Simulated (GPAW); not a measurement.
# Dielectric function and optical constants of BaZrO3

Wanted: where BaZrO3 starts to absorb, how strongly, and its refractive index.

Method: DFT, PBE, plane-wave PAW (GPAW data sets), scalar-relativistic, RPA, optical limit, in GPAW 26.7.0.

### 1. The starting structure

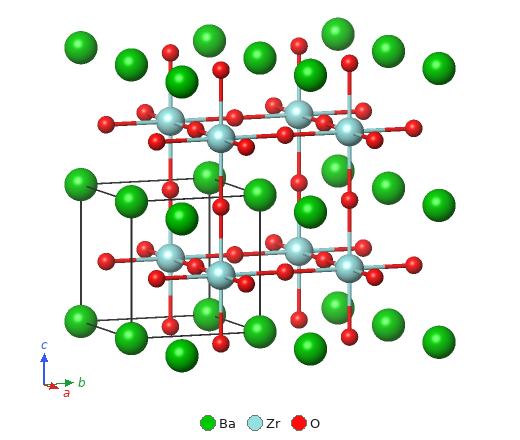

The cell as given, slightly off an axis (barium green, zirconium light teal, oxygen red). 2×2×2 cells are drawn. Some periodic images of atoms are drawn too.

### 2. Ground state

The self-consistent density comes first; it also tells whether there is a gap, which decides the occupations and the need for a Drude term.

This step: DFT, PBE, plane-wave PAW (GPAW data sets), scalar-relativistic, ground state (GPAW 26.7.0).

gs.py reads:

```python
from ase import Atoms
from ase.dft.bandgap import bandgap
from gpaw import GPAW, PW, FermiDirac

atoms = Atoms(['Ba', 'Zr', 'O', 'O', 'O'],
              cell=[[4.191340000000, 0.000000000000, 0.000000000000],
                    [0.000000000000, 4.191340000000, 0.000000000000],
                    [0.000000000000, 0.000000000000, 4.191340000000]],
              scaled_positions=[[0.000000000000, 0.000000000000, 0.000000000000],
                                [0.500000000000, 0.500000000000, 0.500000000000],
                                [0.500000000000, 0.500000000000, 0.000000000000],
                                [0.500000000000, 0.000000000000, 0.500000000000],
                                [0.000000000000, 0.500000000000, 0.500000000000]],
              pbc=[True, True, True])
atoms.calc = GPAW(mode=PW(500), xc='PBE', kpts={'size': (5, 5, 5), 'gamma': True},
                  occupations=FermiDirac(0.05), maxiter=150, txt='gs.txt')
print('energy (eV)', atoms.get_potential_energy())
print('Fermi level (eV)', atoms.calc.get_fermi_level())
print('valence electrons', atoms.calc.get_number_of_electrons())
print('gap (eV)', bandgap(atoms.calc, output=None)[0])
print('direct gap (eV)', bandgap(atoms.calc, direct=True, output=None)[0])
atoms.calc.write('gs.gpw')
```

On the command line:

```bash
> OMP_NUM_THREADS=1 python gs.py
```

Numbers of over 12 decimals in the logs are rounded to 6 here.

Output:

```text
__  _  _
 | _ |_)|_||  |
 |__||  | ||/\| - 26.7.0

Versions:
  Python: 3.12.14
  ASE:    3.29.0
  Numpy:  2.5.5
  Scipy:  1.18.1
  Libxc:  7.0.0

Input parameters:
  mode=PW(ecut=500.0),
  kpts=MonkhorstPack(size=(5, 5, 5), gamma=True),
  maxiter=150,
  occupations=Occupations(name='fermi-dirac', width=0.05, fixmagmom=False),
  xc=XC(name='PBE')

Diagonalizing LCAO Hamiltonian
Converting LCAO to pw mode
    .---------.
   /|         |
  / |         |
 *  |         |
 | O|  Zr     |
 |  .---------.
 | /  OO     /
 |/         /
 Ba--------*

Atoms  # Å, Bohr magnetons
|   | symbol |        x |        y |        z |    initial magnetic moments |
| 0 |     Ba | 0.000000 | 0.000000 | 0.000000 | ( 0.0000,  0.0000,  0.0000) |
| 1 |     Zr | 2.095670 | 2.095670 | 2.095670 | ( 0.0000,  0.0000,  0.0000) |
| 2 |      O | 2.095670 | 2.095670 | 0.000000 | ( 0.0000,  0.0000,  0.0000) |
| 3 |      O | 2.095670 | 0.000000 | 2.095670 | ( 0.0000,  0.0000,  0.0000) |
| 4 |      O | 0.000000 | 2.095670 | 2.095670 | ( 0.0000,  0.0000,  0.0000) |

Unit cell  # Å
| periodic |        x |        y |        z |  lengths |    angles |
|      yes | 4.191340 | 0.000000 | 0.000000 | 4.191340 | 90.000000 |
|      yes | 0.000000 | 4.191340 | 0.000000 | 4.191340 | 90.000000 |
|      yes | 0.000000 | 0.000000 | 4.191340 | 4.191340 | 90.000000 |

Number of symmetries: 48
Symmetry operations  # r_c * U_cc + t_c -> r_c
|    | kind |            matrix            |
|  0 |  E   |  1, 0, 0,  0, 1, 0,  0, 0, 1 |
|  1 |  σ   |  1, 0, 0,  0, 1, 0,  0, 0,-1 |
|  2 |  σ   |  1, 0, 0,  0, 0, 1,  0, 1, 0 |
|  3 |  C4  |  1, 0, 0,  0, 0, 1,  0,-1, 0 |
|  4 |  C4  |  1, 0, 0,  0, 0,-1,  0, 1, 0 |
|  5 |  σ   |  1, 0, 0,  0, 0,-1,  0,-1, 0 |
|  6 |  σ   |  1, 0, 0,  0,-1, 0,  0, 0, 1 |
|  7 |  C2  |  1, 0, 0,  0,-1, 0,  0, 0,-1 |
|  8 |  σ   |  0, 1, 0,  1, 0, 0,  0, 0, 1 |
|  9 |  C2  |  0, 1, 0,  1, 0, 0,  0, 0,-1 |
| 10 |  C3  |  0, 1, 0,  0, 0, 1,  1, 0, 0 |
| 11 |  S6  |  0, 1, 0,  0, 0, 1, -1, 0, 0 |
| 12 |  S6  |  0, 1, 0,  0, 0,-1,  1, 0, 0 |
| 13 |  C3  |  0, 1, 0,  0, 0,-1, -1, 0, 0 |
| 14 |  C4  |  0, 1, 0, -1, 0, 0,  0, 0, 1 |
| 15 |  S4  |  0, 1, 0, -1, 0, 0,  0, 0,-1 |
| 16 |  C3  |  0, 0, 1,  1, 0, 0,  0, 1, 0 |
| 17 |  S6  |  0, 0, 1,  1, 0, 0,  0,-1, 0 |
| 18 |  σ   |  0, 0, 1,  0, 1, 0,  1, 0, 0 |
| 19 |  C4  |  0, 0, 1,  0, 1, 0, -1, 0, 0 |
| 20 |  C2  |  0, 0, 1,  0,-1, 0,  1, 0, 0 |
| 21 |  S4  |  0, 0, 1,  0,-1, 0, -1, 0, 0 |
| 22 |  S6  |  0, 0, 1, -1, 0, 0,  0, 1, 0 |
| 23 |  C3  |  0, 0, 1, -1, 0, 0,  0,-1, 0 |
| 24 |  S6  |  0, 0,-1,  1, 0, 0,  0, 1, 0 |
| 25 |  C3  |  0, 0,-1,  1, 0, 0,  0,-1, 0 |
| 26 |  C4  |  0, 0,-1,  0, 1, 0,  1, 0, 0 |
| 27 |  σ   |  0, 0,-1,  0, 1, 0, -1, 0, 0 |
| 28 |  S4  |  0, 0,-1,  0,-1, 0,  1, 0, 0 |
| 29 |  C2  |  0, 0,-1,  0,-1, 0, -1, 0, 0 |
| 30 |  C3  |  0, 0,-1, -1, 0, 0,  0, 1, 0 |
| 31 |  S6  |  0, 0,-1, -1, 0, 0,  0,-1, 0 |
| 32 |  C4  |  0,-1, 0,  1, 0, 0,  0, 0, 1 |
| 33 |  S4  |  0,-1, 0,  1, 0, 0,  0, 0,-1 |
| 34 |  S6  |  0,-1, 0,  0, 0, 1,  1, 0, 0 |
| 35 |  C3  |  0,-1, 0,  0, 0, 1, -1, 0, 0 |
| 36 |  C3  |  0,-1, 0,  0, 0,-1,  1, 0, 0 |
| 37 |  S6  |  0,-1, 0,  0, 0,-1, -1, 0, 0 |
| 38 |  σ   |  0,-1, 0, -1, 0, 0,  0, 0, 1 |
| 39 |  C2  |  0,-1, 0, -1, 0, 0,  0, 0,-1 |
| 40 |  σ   | -1, 0, 0,  0, 1, 0,  0, 0, 1 |
| 41 |  C2  | -1, 0, 0,  0, 1, 0,  0, 0,-1 |
| 42 |  C2  | -1, 0, 0,  0, 0, 1,  0, 1, 0 |
| 43 |  S4  | -1, 0, 0,  0, 0, 1,  0,-1, 0 |
| 44 |  S4  | -1, 0, 0,  0, 0,-1,  0, 1, 0 |
| 45 |  C2  | -1, 0, 0,  0, 0,-1,  0,-1, 0 |
| 46 |  C2  | -1, 0, 0,  0,-1, 0,  0, 0, 1 |
| 47 |  i   | -1, 0, 0,  0,-1, 0,  0, 0,-1 |

BZ-sampling:
  Number of BZ points: 125
  Number of IBZ points: 10

  Monkhorst-Pack size: [5, 5, 5]
  Monkhorst-Pack shift: [0, 0, 0]

K-points  # in reciprocal-cell coordinates
|   |                                coordinates |     weight |
| 0 | (  0.00000000,   0.00000000,   0.00000000) | 0.00800000 |
| 1 | (  0.20000000,   0.00000000,   0.00000000) | 0.04800000 |
| 2 | (  0.20000000,   0.20000000,   0.00000000) | 0.09600000 |
| 3 | (  0.20000000,   0.20000000,   0.20000000) | 0.06400000 |
| 4 | (  0.40000000,   0.00000000,   0.00000000) | 0.04800000 |
| 5 | (  0.40000000,   0.20000000,   0.00000000) | 0.19200000 |
| 6 | (  0.40000000,   0.20000000,   0.20000000) | 0.19200000 |
| 7 | (  0.40000000,   0.40000000,   0.00000000) | 0.09600000 |
| 8 | (  0.40000000,   0.40000000,   0.20000000) | 0.19200000 |
| 9 | (  0.40000000,   0.40000000,   0.40000000) | 0.06400000 |

Plane wave coefficients: 1887
Cutoff: 500.0 eV

Spin-components: 1 (collinear spins)
Bands:           28
Projectors:      27
Spin-degeneracy: 2
Datatype:        complex128

Parallelization:
  kpt:    1
  domain: 1
  band:   1

Density:
  Valence electrons: 40.0
  Components: 1
  Grid points: [24 24 24]
  Charge: 0.0  # |e|

Potential:
  Grid points: [24 24 24]

species:
  Ba:
    name:    Barium
    id:
    Z:       56.0
    valence: 10
    core:    46
    charge:  0.0  # [|e|]
    compensation charges:
      type: gauss
      rc: 0.37  # [Å]
      lmax: 2
    cutoffs:
      filter: 2.06  # [Å]
      core: 2.33  # [Å]
    projectors
    | kind |    occ | energy [eV] | rcut [Å] |
    |   5s |  2.000 |     -33.644 |    1.164 |
    |   6s |  2.000 |      -3.229 |    1.164 |
    |   5p |  6.000 |     -18.744 |    1.164 |
    |    p |        |       0.000 |    1.164 |
    |    d |        |       0.000 |    1.164 |
    |    d |        |      27.211 |    1.164 |

    Using partial waves for Ba as LCAO basis

  Zr:
    name:    Zirconium
    id:
    Z:       40.0
    valence: 12
    core:    28
    charge:  0.0  # [|e|]
    compensation charges:
      type: gauss
      rc: 0.40  # [Å]
      lmax: 2
    cutoffs:
      filter: 2.39  # [Å]
      core: 1.59  # [Å]
    projectors
    | kind |    occ | energy [eV] | rcut [Å] |
    |   4s |  2.000 |     -54.478 |    1.323 |
    |   5s |  2.000 |      -4.438 |    1.323 |
    |   4p |  6.000 |     -32.467 |    1.334 |
    |   5p |  0.000 |      -1.470 |    1.334 |
    |   4d |  2.000 |      -3.600 |    1.244 |
    |    d |        |      23.611 |    1.244 |

    Using partial waves for Zr as LCAO basis

  O:
    name:    Oxygen
    id:
    Z:       8.0
    valence: 6
    core:    2
    charge:  0.0  # [|e|]
    compensation charges:
      type: gauss
      rc: 0.21  # [Å]
      lmax: 2
    cutoffs:
      filter: 1.17  # [Å]
      core: 0.83  # [Å]
    projectors
    | kind |    occ | energy [eV] | rcut [Å] |
    |   2s |  2.000 |     -23.961 |    0.688 |
    |   2p |  4.000 |      -9.029 |    0.598 |
    |    s |        |       3.251 |    0.688 |
    |    p |        |      18.182 |    0.598 |
    |    d |        |       0.000 |    0.619 |

    Using partial waves for O as LCAO basis

Reference energy: -325293.970650  # eV

eigensolver:
  PPCG
  Converge bands: occupied
  niter=2

density mixing:
  MSR1-Mixer
  Pratt-step length: 0.05
  Maximum mixing coefficient: 0.75
  Old densities: 10
  SVD Regularization: 0.005
  Good broyden scale: 1.0
  Trust region scale: 1.0
  Backstep threshold: 4.0
  History deletion threshold: 6.0
  Fourier metric: weight=20.0, sigma=0.015

occupation numbers:
  Fermi-Dirac:
    width: 0.0500  # eV

poisson solver:
  ecut: 4000.0  # eV

xc functional:
  name: PBE with 2 nearest neighbor stencil

convergence criteria:
- Maximum [total energy] change in last 3 cyles: 0.0005 eV / valence electron
- Maximum integral of absolute [dens]ity change: 0.0001 electrons / valence electron
- Maximum integral of absolute [eigenst]ate change: 4e-08 eV^2 / valence electron
maximum number of iterations: 150

SCF iterations
|iter     |      energy | eigst |  dens |
|iter:   1||  -44.427827 | +0.10 |       |
|iter:   2||  -43.138445 | -1.39 | -0.88 |
|iter:   3||  -40.081797 | -0.32 | -0.94 |
|iter:   4||  -40.069622 | -1.97 | -1.50 |
|iter:   5||  -40.078224c| -2.81 | -1.72 |
|iter:   6||  -40.079228c| -4.20 | -2.56 |
|iter:   7||  -40.079353c| -5.27 | -3.07 |
|iter:   8||  -40.079362c| -6.30 | -3.67 |
|iter:   9||  -40.079362c| -7.79c| -4.63c|

Converged in 9 steps
SCF loop duration: 10.456 s (1.162 s/step)
Energy contributions relative to reference atoms: (reference = -325293.970650)

Energy contributions:
  Kinetic:          36.648739
  Coulomb:         -37.796806
  Zero:              0.187636
  External:          0.000000
  Xc:              -39.118931
  Entropy:          -0.000000
  Spinorbit:         0.000000
  ----------------------------
  Free energy:     -40.079362
  Extrapolated:    -40.079362

dipole moment: (-37.144108, -37.144108, -37.144108)  # |e|*Ang

Fermi level: 8.201
Eigenvalues  # (at kpt = [0.000, 0.000, 0.000])
| band index |      eig [eV] | occ [0-2] |
|          0 |       -39.807 |     2.000 |
|        ... |               |           |
|         12 |         5.779 |     2.000 |
|         13 |         5.779 |     2.000 |
|         14 |         6.234 |     2.000 |
|         15 |         6.234 |     2.000 |
|         16 |         6.234 |     2.000 |
|         17 |         7.019 |     2.000 |
|         18 |         7.019 |     2.000 |
|         19 |         7.019 |     2.000 |
|         20 |        10.423 |     0.000 |
|         21 |        10.423 |     0.000 |
|         22 |        10.423 |     0.000 |
|         23 |        11.907 |     0.000 |
|         24 |        11.907 |     0.000 |
|         25 |        13.143 |     0.000 |
|         26 |        14.652 |     0.000 |
|         27 |        14.652 |     0.000 |

Gap: 3.306 eV
Transition (v -> c):
  (s=0, k=9, n=19, [0.40, 0.40, 0.40]) -> (s=0, k=0, n=20, [0.00, 0.00, 0.00])
Direct/indirect transitions are different
Direct gap: 3.404 eV
Transition at: (s=0, k=0, n=19, [0.00, 0.00, 0.00])

--- standard output ---
energy (eV) -40.079362
Fermi level (eV) 8.201034
valence electrons 40.0
gap (eV) 3.306221
direct gap (eV) 3.404488
```

It took 13 s on 1 thread of Arm Neoverse V1, shared host; peak memory 0.16 GiB.

This step gave:

| Property | Result |
| --- | --- |
| energy | -40.08 eV |
| Fermi energy | 8.201 eV |
| gap on the k-mesh | 3.306 eV |
| direct gap on the mesh | 3.404 eV |
| electrons | 40 |

There is a gap, 3.31 eV on this mesh (points off the mesh can give less), so no carriers' term is needed.

### 3. Bands for the response

The response needs many more empty bands than the density does.

This step: DFT, PBE, plane-wave PAW (GPAW data sets), scalar-relativistic, bands at fixed density (GPAW 26.7.0).

nscf.py reads:

```python
from ase.dft.bandgap import bandgap
from gpaw import GPAW, FermiDirac

calc = GPAW('gs.gpw').fixed_density(kpts={'size': (7, 7, 7), 'gamma': True}, nbands=61, convergence={'bands': 55},
                                    occupations=FermiDirac(0.001), txt='nscf.txt')
print('gap (eV)', bandgap(calc, output=None)[0])
print('direct gap (eV)', bandgap(calc, direct=True, output=None)[0])
print('top band over the Fermi level (eV)', min(calc.get_eigenvalues(kpt=k)[54] for k in range(len(calc.get_ibz_k_points()))) - calc.get_fermi_level())
calc.write('full.gpw', mode='all')
```

On the command line:

```bash
> OMP_NUM_THREADS=1 python nscf.py
```

Output:

```text
Diagonalizing LCAO Hamiltonian
Converting LCAO to pw mode
convergence criteria:
- Maximum integral of absolute [eigenst]ate change: 4e-08 eV^2 / valence electron
maximum number of iterations: 150

SCF iterations
|iter     |      energy | eigst |  dens |
|iter:   1||             | +3.31 |       |
|iter:   2||             | +2.16 |       |
|iter:   3||             | +1.05 |       |
|iter:   4||             | -0.12 |       |
|iter:   5||             | -0.95 |       |
|iter:   6||             | -1.94 |       |
|iter:   7||             | -2.72 |       |
|iter:   8||             | -3.63 |       |
|iter:   9||             | -4.32 |       |
|iter:  10||             | -5.17 |       |
|iter:  11||             | -5.85 |       |
|iter:  12||             | -6.64 |       |
|iter:  13||             | -7.17 |       |
|iter:  14||             | -7.57c|       |
SCF steps: 14
  __  _  _
 | _ |_)|_||  |
 |__||  | ||/\| - 26.7.0

Versions:
  Python: 3.12.14
  ASE:    3.29.0
  Numpy:  2.5.5
  Scipy:  1.18.1
  Libxc:  7.0.0

Input parameters:
  mode=PW(ecut=500.0),
  convergence={'bands': 55},
  gpts=array([24, 24, 24]),
  kpts=MonkhorstPack(size=(7, 7, 7), gamma=True),
  maxiter=150,
  nbands=61,
  occupations=Occupations(name='fermi-dirac', width=0.001, fixmagmom=False),
  parallel={},
  xc=XC(name='PBE')

--- standard output ---
gap (eV) 3.258704
direct gap (eV) 3.404488
top band over the Fermi level (eV) 27.698337
```

It took 61 s on 1 thread; peak memory 0.21 GiB.

Numbers from this step:

| Item | Value |
| --- | --- |
| gap on the k-mesh | 3.259 eV |

[end of part 1 of 2]

[Machine, clock and banner lines and Python warnings are left out of the logs.]

[Logs are printed without paths, hosts, clocks, repeated set-up lines and the standing remarks that a program may print on its own settings, such as how far it seeks lower states.]

[Hosts, paths, dates, database ids (printed as entryN), source tags and the programs' standing remarks are cut or masked in the printed files.]
